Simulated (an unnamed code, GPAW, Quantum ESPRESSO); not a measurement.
# Simulated XPS, UPS and emission spectra of MnS, part 3 of 7

Wanted: projected DOS of MnS, weighted into photoemission and X-ray emission spectra, at several levels of theory.

unnamed code, Quantum ESPRESSO 7.5 and GPAW 26.7.0; DFT, PBE, plane-wave PAW, default files, scalar-relativistic (the session's first sound run).

So far. Step 2 (Self-consistent run, DOS and bands): At the Fermi level the DOS is 0.94 states/eV a cell, and on the broadened curves Mn 3d holds 60 % of the total there.

## (5) Without spin

This step: DFT, PBE, plane-wave PAW, default files, scalar-relativistic (unnamed code).

Switching spin off shows what the exchange splitting does.

File input.yaml:

```yaml
crystal:
  lattice:
    - [1.8299960138, 1.0565486912, 2.9709202777]
    - [-1.8299960138, 1.0565486912, 2.9709202777]
    - [0.0, -2.1130973823, 2.9709202777]
  atoms:
    - { symbol: Mn, position: [0.0, 0.0, 0.0] }
    - { symbol: S, position: [0.5, 0.5, 0.5] }
kpoints:
  mp_grid: { grid: [14, 14, 14] }
  band_path:
    path:
      - [[0.0, 0.0, 0.0], [0.5, 0.5, 0.5], [0.749018, 0.250982, 0.5]]
      - [[0.5, -0.250982, 0.250982], [0.5, 0.0, 0.0], [0.0, 0.0, 0.0], [0.375491, -0.375491, 0.0]]
      - [[0.624509, 0.0, 0.375491], [0.5, 0.0, 0.5], [0.0, 0.0, 0.0]]
    npoints: 12
scf:
  occupations: { method: fermi_dirac, width: 0.05 }
  n_extra_bands: 8
hamiltonian:
  xc: pbe
  pseudopotentials: { kind: paw }
output:
  forces: true
  stress: true
  dos:
    projected: true
    de: 0.05
    e_range: [-30, 12]
    nscf_kmesh: { grid: [22, 22, 22] }
  fatbands: true
```

Run with:

```bash
$ dft run input.yaml --threads 2 --pin off --max-ram 6144MiB --backend cpu --events-out ev --progress --plain --runs-dir out
```

Numbers of over 12 decimals in the logs are rounded to 6 here.

The program printed:

```text
[...]
Crystal: 2 atoms, lattice volume = 34.465 Å³
Basis set: ecut = 420 eV, 645 PW (Γ), exchange–correlation on 50×50×50 points (8 copies of the dense FFT grid, shifted against one another)
Bands: 19, of which v1, the nominal top of the filled ones, is band 11 counted from 1 (10 counted from 0)
Symmetry: 12 space group operations
[...]
k-points: 288 of 2744
[...]
SCF iter   1: F=—  HF=-4799.813434 eV  |F-HF|=—  |Δ(HF+E_count)|=         —  Δρ=1.37e-3  dr2=7.71e-4  ethr=1.77e-3  ⟨swp⟩=4.8  Hψ=25803  notcnv=0  defer=2
[...]
SCF iter   6: F=-4799.813812 eV  HF=-4799.813812 eV  |F-HF|=3.73e-8  |Δ(HF+E_count)|=   1.10e-7  Δρ=1.32e-5  dr2=3.42e-8  ethr=4.76e-10  ⟨swp⟩=7.9  Hψ=24738  notcnv=0
SCF 1 converged in 6 iterations: F = -4799.813812 eV  dr2 = 3.42e-8
[...]
SCF converged after 6 iterations
Free energy (F): -4799.813812 eV
[...]
Internal energy: -4799.734454 eV  (E = F + TS)
E sigma→0 (E₀):  -4799.774133 eV
Entropy (-TS):   -0.079359 eV (-39.679 meV/atom)
Fermi energy:    10.112639 eV
[...]
--- Stress (GPa, compression-positive) ---
      -22.694515       0.000000      -0.000000
        0.000000     -22.694515      -0.000000
       -0.000000      -0.000000     -22.740771
  P = ⅓ Tr σ = -22.7099 GPa (-227.099 kbar)
--- Band table (eV; the first three rows and the last of 288) ---
  k-point 0: bands = [... 7 lower, 8.4608, 9.1913, 9.1913, 9.2115, 9.2782, 9.2782, 12.8576, 19.5419, ... 4 higher]
  k-point 1: bands = [... 7 lower, 8.1517, 9.2365, 9.2489, 9.3571, 9.5995, 9.6098, 13.1809, 19.0586, ... 4 higher]
  k-point 2: bands = [... 7 lower, 7.6777, 9.3301, 9.3421, 9.5308, 10.1726, 10.1840, 13.9006, 18.2945, ... 4 higher]
  k-point 287: bands = [... 7 lower, 6.3631, 9.9570, 9.9570, 10.2159, 12.2644, 12.2644, 13.6178, 16.3050, ... 4 higher]
```

It took 15 s on 2 threads of Arm Neoverse V1, shared host; peak memory 0.54 GiB; 28 s of CPU time.

Numbers from this step:

- free energy: -4799.8138 eV
- energy at zero smearing: -4799.7741 eV
- smearing term TS: 0.07936 eV
- Fermi energy: 10.11 eV
- pressure: -22.71 GPa
- share of occupied states in no projected shell: 0.0113 of the occupied states in the window
- DOS at the Fermi level: 10.88 states/eV/cell

Electronic bands along the path, in eV, zero at the Fermi level; # counts the bands kept:

| point | #2 | #3 | #4 | #5 | #6 | #7 | #8 | #9 |
| --- | --- | --- | --- | --- | --- | --- | --- | --- |
| Γ | -1.70 | -1.65 | -0.92 | -0.92 | -0.90 | -0.83 | -0.83 | 2.75 |
| T | -3.75 | -3.75 | -0.15 | -0.15 | 0.10 | 2.15 | 2.15 | 3.50 |
| H2 | -4.80 | -4.35 | -0.26 | -0.26 | 0.03 | 0.14 | 0.18 | 5.31 |
| jump to H0 | -4.80 | -4.35 | -0.26 | -0.26 | 0.03 | 0.14 | 0.18 | 5.31 |
| L | -3.73 | -3.70 | -0.17 | -0.16 | 0.09 | 2.14 | 2.15 | 3.56 |
| Γ | -1.70 | -1.65 | -0.92 | -0.92 | -0.90 | -0.83 | -0.83 | 2.75 |
| S0 | -4.89 | -3.53 | -0.81 | -0.07 | 0.10 | 0.27 | 0.55 | 3.73 |
| jump to S2 | -4.89 | -3.53 | -0.81 | -0.07 | 0.10 | 0.27 | 0.55 | 3.73 |
| F | -3.23 | -3.18 | -1.73 | -0.49 | 0.03 | 0.03 | 0.37 | 2.10 |
| Γ | -1.70 | -1.65 | -0.92 | -0.92 | -0.90 | -0.83 | -0.83 | 2.75 |

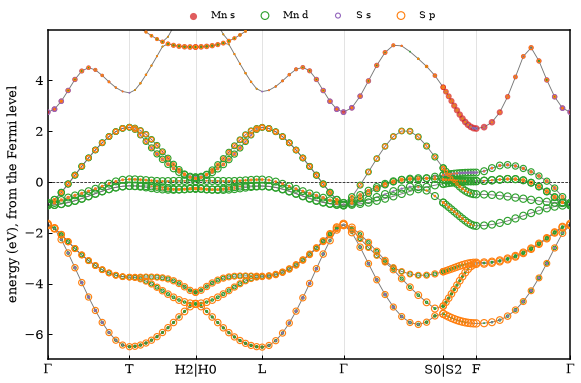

Electronic bands along the path; dots are coloured as in the legend, and their area grows with the weight.

Side by side:

| quantity | this run | base run | difference |
| --- | --- | --- | --- |
| DOS at the Fermi level (states/eV/cell) | 10.875 | 0.9402 | 9.94 |

Of the bands kept, 3 cross the Fermi level on this path.

## (6) Quantum ESPRESSO: self-consistent run

This step: DFT, PBE, plane waves, ultrasoft GBRV pseudopotentials, scalar-relativistic (Quantum ESPRESSO 7.5).

The main run's cell is run in Quantum ESPRESSO, with other potentials, to see which digits hang on the program.

File scf.in:

```
&control
  calculation = 'scf'
  prefix = 'pes'
  outdir = './tmp'
  pseudo_dir = './pp'
  tprnfor = .true.
  tstress = .true.
/
&system
  ibrav = 0
  nat = 2
  ntyp = 2
  ecutwfc = 40.0
  ecutrho = 200.0
  occupations = 'smearing'
  nbnd = 20
  smearing = 'fd'
  degauss = 0.00367
  nspin = 2
  starting_magnetization(1) = 0.267
/
&electrons
  conv_thr = 2e-09
  mixing_beta = 0.3
  electron_maxstep = 120
/
ATOMIC_SPECIES
Mn 54.9380 mn_pbe_v1.5.uspp.F.UPF
S 32.0600 s_pbe_v1.4.uspp.F.UPF
CELL_PARAMETERS angstrom
 1.829996014 1.056548691 2.970920278
 -1.829996014 1.056548691 2.970920278
 0.000000000 -2.113097382 2.970920278
ATOMIC_POSITIONS crystal
Mn 0.000000000 0.000000000 0.000000000
S 0.500000000 0.500000000 0.500000000
K_POINTS automatic
14 14 14 0 0 0
```

Run with:

```bash
$ OMP_NUM_THREADS=1 mpirun -n 2 pw.x -nk 2 -in scf.in > scf.out
```

The program printed:

```text
Program PWSCF v.7.5 starts

     This program is part of the open-source Quantum ESPRESSO suite
     for quantum simulation of materials; please cite
         "P. Giannozzi et al., J. Phys.:Condens. Matter 21 395502 (2009);
         "P. Giannozzi et al., J. Phys.:Condens. Matter 29 465901 (2017);
         "P. Giannozzi et al., J. Chem. Phys. 152 154105 (2020);
          URL
     in publications or presentations arising from this work. More details at

     Parallel version (MPI & OpenMP), running on       2 processor cores
     Number of MPI processes:                 2
     Threads/MPI process:                     1

     MPI processes distributed on     1 nodes
     47798 MiB available memory on the printing compute node when the environment starts

     Current dimensions of program PWSCF are:
     Max number of different atomic species (ntypx) = 10
     Max number of k-points (npk) =  40000
     Max angular momentum in pseudopotentials (lmaxx) =  4
     Message from routine setup:
     using ibrav=0 with symmetry is DISCOURAGED, use correct ibrav instead

     K-points division:     npool     =       2
     Subspace diagonalization in iterative solution of the eigenvalue problem:
     a serial algorithm will be used

     G-vector sticks info
     --------------------
     sticks:   dense  smooth     PW     G-vecs:    dense   smooth      PW
     Sum         653     515    169                11095     7853    1471

     Using Slab Decomposition

     bravais-lattice index     =            0
     lattice parameter (alat)  =       6.8895  a.u.
     unit-cell volume          =     232.5833 (a.u.)^3
     number of atoms/cell      =            2
     number of atomic types    =            2
     number of electrons       =        21.00
     number of Kohn-Sham states=           20
     kinetic-energy cutoff     =      40.0000  Ry
     charge density cutoff     =     200.0000  Ry
     scf convergence threshold =      2.0E-09
     mixing beta               =       0.3000
     number of iterations used =            8  plain     mixing
     Exchange-correlation=  SLA  PW   PBX  PBC
                           (   1   4   3   4   0   0   0)

     celldm(1)=   6.889483  celldm(2)=   0.000000  celldm(3)=   0.000000
     celldm(4)=   0.000000  celldm(5)=   0.000000  celldm(6)=   0.000000

     crystal axes: (cart. coord. in units of alat)
               a(1) = (   0.501952   0.289802   0.814898 )
               a(2) = (  -0.501952   0.289802   0.814898 )
               a(3) = (   0.000000  -0.579604   0.814898 )

     reciprocal axes: (cart. coord. in units 2 pi/alat)
               b(1) = (  0.996111  0.575105  0.409049 )
               b(2) = ( -0.996111  0.575105  0.409049 )
               b(3) = (  0.000000 -1.150210  0.409049 )

     PseudoPot. # 1 for Mn read from file:
     ./pp/mn_pbe_v1.5.uspp.F.UPF
     Pseudo is Ultrasoft + core correction, Zval = 15.0
     Generated by new atomic code, or converted to UPF format
     Using radial grid of  859 points,  6 beta functions with:
                l(1) =   0
                l(2) =   0
                l(3) =   1
                l(4) =   1
                l(5) =   2
                l(6) =   2
     Q(r) pseudized with  8 coefficients,  rinner =    0.950   0.950   0.950
                                                       0.950   0.950

     PseudoPot. # 2 for S  read from file:
     ./pp/s_pbe_v1.4.uspp.F.UPF
     Pseudo is Ultrasoft + core correction, Zval =  6.0
     Generated by new atomic code, or converted to UPF format
     Using radial grid of  907 points,  6 beta functions with:
                l(1) =   0
                l(2) =   0
                l(3) =   1
                l(4) =   1
                l(5) =   2
                l(6) =   2
     Q(r) pseudized with  8 coefficients,  rinner =    1.300   1.300   1.300
                                                       1.300   1.300

     atomic species   valence    mass     pseudopotential
     Mn               15.00    54.93800     Mn( 1.00)
     S                 6.00    32.06000     S ( 1.00)

     Starting magnetic structure
     atomic species   magnetization
     Mn              0.267
     S               0.000

     12 Sym. Ops., with inversion, found

   Cartesian axes

     site n.     atom                  positions (alat units)
         1        Mn     tau(   1) = (   0.0000000   0.0000000   0.0000000  )
         2        S      tau(   2) = (   0.0000000   0.0000000   1.2223469  )

     number of k points=   288  Fermi-Dirac smearing, width (Ry)=  0.0037

     Number of k-points >= 100: set verbosity='high' to print them.

     Dense  grid:    11095 G-vectors     FFT dimensions: (  32,  32,  32)

     Smooth grid:     7853 G-vectors     FFT dimensions: (  27,  27,  27)

     Check: negative core charge=   -0.000043
     Generating pointlists ...
     new r_m :   0.2923 (alat units)  2.0135 (a.u.) for type    1
     new r_m :   0.2923 (alat units)  2.0135 (a.u.) for type    2

     Initial potential from superposition of free atoms

     starting charge      20.4999, renormalised to      21.0000
     Starting wfcs are   17 randomized atomic wfcs +    3 random wfcs

     Self-consistent Calculation

     iteration #  1     ecut=    40.00 Ry     beta= 0.30
     Davidson diagonalization with overlap
     ethr =  1.00E-02,  avg # of iterations =  6.5

     total energy              =    -235.18064543 Ry
     estimated scf accuracy    <       0.73275604 Ry

     total magnetization       =     4.30 Bohr mag/cell
     absolute magnetization    =     4.30 Bohr mag/cell

     iteration #  2     ecut=    40.00 Ry     beta= 0.30
     Davidson diagonalization with overlap
     ethr =  3.49E-03,  avg # of iterations =  1.7

     total energy              =    -235.35729537 Ry
     estimated scf accuracy    <       0.08179217 Ry

     total magnetization       =     4.31 Bohr mag/cell
     absolute magnetization    =     4.31 Bohr mag/cell

     iteration #  3     ecut=    40.00 Ry     beta= 0.30
     Davidson diagonalization with overlap
     ethr =  3.89E-04,  avg # of iterations =  1.4

     total energy              =    -235.37487767 Ry
[...]
total energy              =    -235.37934390 Ry
     estimated scf accuracy    <       0.00586614 Ry

     total magnetization       =     4.59 Bohr mag/cell
     absolute magnetization    =     4.59 Bohr mag/cell

     iteration # 12     ecut=    40.00 Ry     beta= 0.30
     Davidson diagonalization with overlap
     ethr =  4.80E-07,  avg # of iterations =  1.0

     negative rho (up, down):  0.000E+00 5.563E-04

     total energy              =    -235.37955917 Ry
     estimated scf accuracy    <       0.00554811 Ry

     total magnetization       =     4.59 Bohr mag/cell
     absolute magnetization    =     4.59 Bohr mag/cell

     iteration # 13     ecut=    40.00 Ry     beta= 0.30
     Davidson diagonalization with overlap
     ethr =  4.80E-07,  avg # of iterations =  2.0

     negative rho (up, down):  0.000E+00 5.489E-04

     total energy              =    -235.37971341 Ry
     estimated scf accuracy    <       0.00759782 Ry

     total magnetization       =     4.58 Bohr mag/cell
     absolute magnetization    =     4.58 Bohr mag/cell

     iteration # 14     ecut=    40.00 Ry     beta= 0.30
     Davidson diagonalization with overlap
     ethr =  4.80E-07,  avg # of iterations =  1.8

     negative rho (up, down):  0.000E+00 6.443E-04

     total energy              =    -235.37739907 Ry
     estimated scf accuracy    <       0.00924027 Ry

     total magnetization       =     4.58 Bohr mag/cell
     absolute magnetization    =     4.58 Bohr mag/cell

     iteration # 15     ecut=    40.00 Ry     beta= 0.30
     Davidson diagonalization with overlap
     ethr =  4.80E-07,  avg # of iterations =  3.9

     negative rho (up, down):  0.000E+00 6.342E-04

     total energy              =    -235.37917208 Ry
     estimated scf accuracy    <       0.00008832 Ry

     total magnetization       =     4.63 Bohr mag/cell
     absolute magnetization    =     4.63 Bohr mag/cell

     iteration # 16     ecut=    40.00 Ry     beta= 0.30
     Davidson diagonalization with overlap
     ethr =  4.21E-07,  avg # of iterations =  1.0

     negative rho (up, down):  0.000E+00 6.337E-04

     total energy              =    -235.37917240 Ry
     estimated scf accuracy    <       0.00003452 Ry

     total magnetization       =     4.63 Bohr mag/cell
     absolute magnetization    =     4.63 Bohr mag/cell

     iteration # 17     ecut=    40.00 Ry     beta= 0.30
     Davidson diagonalization with overlap
     ethr =  1.64E-07,  avg # of iterations =  1.0

     negative rho (up, down):  0.000E+00 6.327E-04

     total energy              =    -235.37916390 Ry
     estimated scf accuracy    <       0.00002207 Ry

     total magnetization       =     4.63 Bohr mag/cell
     absolute magnetization    =     4.63 Bohr mag/cell

     iteration # 18     ecut=    40.00 Ry     beta= 0.30
     Davidson diagonalization with overlap
     ethr =  1.05E-07,  avg # of iterations =  2.0

     negative rho (up, down):  0.000E+00 6.336E-04

     total energy              =    -235.37916682 Ry
     estimated scf accuracy    <       0.00000054 Ry

     total magnetization       =     4.63 Bohr mag/cell
     absolute magnetization    =     4.63 Bohr mag/cell

     iteration # 19     ecut=    40.00 Ry     beta= 0.30
     Davidson diagonalization with overlap
     ethr =  2.56E-09,  avg # of iterations =  2.0

     negative rho (up, down):  0.000E+00 6.335E-04

     total energy              =    -235.37916689 Ry
     estimated scf accuracy    <       0.00000006 Ry

     total magnetization       =     4.63 Bohr mag/cell
     absolute magnetization    =     4.63 Bohr mag/cell

     iteration # 20     ecut=    40.00 Ry     beta= 0.30
     Davidson diagonalization with overlap
     ethr =  2.99E-10,  avg # of iterations =  1.8

     negative rho (up, down):  0.000E+00 6.338E-04

     total energy              =    -235.37916689 Ry
     estimated scf accuracy    <       0.00000001 Ry

     total magnetization       =     4.63 Bohr mag/cell
     absolute magnetization    =     4.63 Bohr mag/cell

     iteration # 21     ecut=    40.00 Ry     beta= 0.30
     Davidson diagonalization with overlap
     ethr =  6.14E-11,  avg # of iterations =  2.4

     negative rho (up, down):  0.000E+00 6.336E-04

     total energy              =    -235.37916690 Ry
     estimated scf accuracy    <          7.9E-09 Ry

     total magnetization       =     4.63 Bohr mag/cell
     absolute magnetization    =     4.63 Bohr mag/cell

     iteration # 22     ecut=    40.00 Ry     beta= 0.30
     Davidson diagonalization with overlap
     ethr =  3.75E-11,  avg # of iterations =  2.0

     negative rho (up, down):  0.000E+00 6.338E-04

     total energy              =    -235.37916690 Ry
     estimated scf accuracy    <          4.5E-09 Ry

     total magnetization       =     4.63 Bohr mag/cell
     absolute magnetization    =     4.63 Bohr mag/cell

     iteration # 23     ecut=    40.00 Ry     beta= 0.30
     Davidson diagonalization with overlap
     ethr =  2.13E-11,  avg # of iterations =  1.5

     negative rho (up, down):  0.000E+00 6.338E-04

     Magnetic moment per site  (integrated on atomic sphere of radius R)
     atom   1 (R=0.292)  charge= 13.1796  magn=  4.1459
     atom   2 (R=0.292)  charge=  4.6197  magn=  0.1375

     End of self-consistent calculation

     Number of k-points >= 100: set verbosity='high' to print the bands.

     the Fermi energy is    10.7189 ev

!    total energy              =    -235.37916690 Ry
     estimated scf accuracy    <          4.5E-10 Ry
     smearing contrib. (-TS)   =      -0.00061647 Ry
     internal energy E=F+TS    =    -235.37855043 Ry

     The total energy is F=E-TS. E is the sum of the following terms:
     one-electron contribution =    -130.90683043 Ry
     hartree contribution      =      73.41007039 Ry
     xc contribution           =     -35.20833450 Ry
     ewald contribution        =    -142.67345589 Ry

     total magnetization       =     4.63 Bohr mag/cell
     absolute magnetization    =     4.63 Bohr mag/cell

     convergence has been achieved in  23 iterations

     negative rho (up, down):  0.000E+00 6.338E-04

     Forces acting on atoms (cartesian axes, Ry/au):

     atom    1 type  1   force =     0.00000000    0.00000000    0.00000000
     atom    2 type  2   force =     0.00000000    0.00000000    0.00000000

     Total force =     0.000000     Total SCF correction =     0.000000

     Computing stress (Cartesian axis) and pressure

     negative rho (up, down):  0.000E+00 6.338E-04
          total   stress  (Ry/bohr**3)                   (kbar)     P=      -18.79
  -0.00013802   0.00000000  -0.00000000          -20.30        0.00       -0.00
  -0.00000000  -0.00013802   0.00000000           -0.00      -20.30        0.00
   0.00000000   0.00000000  -0.00010709            0.00        0.00      -15.75

     XML data file, charge density, pseudopotentials, collected wavefunctions

     Called by init_run:

     Called by electrons:

     Called by c_bands:

     Called by *egterg:

     Called by h_psi:

     General routines

     Parallel routines

=------------------------------------------------------------------------------=
   JOB DONE.
=------------------------------------------------------------------------------=
```

Numbers from this step:

```yaml
free_energy: -3202.4967 eV
fermi_energy: 10.72 eV
pressure: -1.879 GPa
absolute_magnetization: 4.63 μB
magnetization: 4.63 μB
site_moments: 4.146, 0.1375 μB
```

The cell carries a net spin moment of 4.63 μB and an absolute one of 4.63 μB.

[end of part 3 of 7]

[Logs are printed without paths, hosts, clocks, repeated set-up lines and the standing remarks that a program may print on its own settings, such as how far it seeks lower states.]

[Hosts, paths, dates, database ids (printed as entryN), source tags and the programs' standing remarks are cut or masked in the printed files.]

[Maps of the electrostatic potential energy from the unnamed code leave out the sawtooth potential of an applied field or a dipole correction, so their vacuum need not be flat; work functions include it.]

[Peak lists hold at most the 14 tallest peaks of each spectrum; further lines can be left out.]
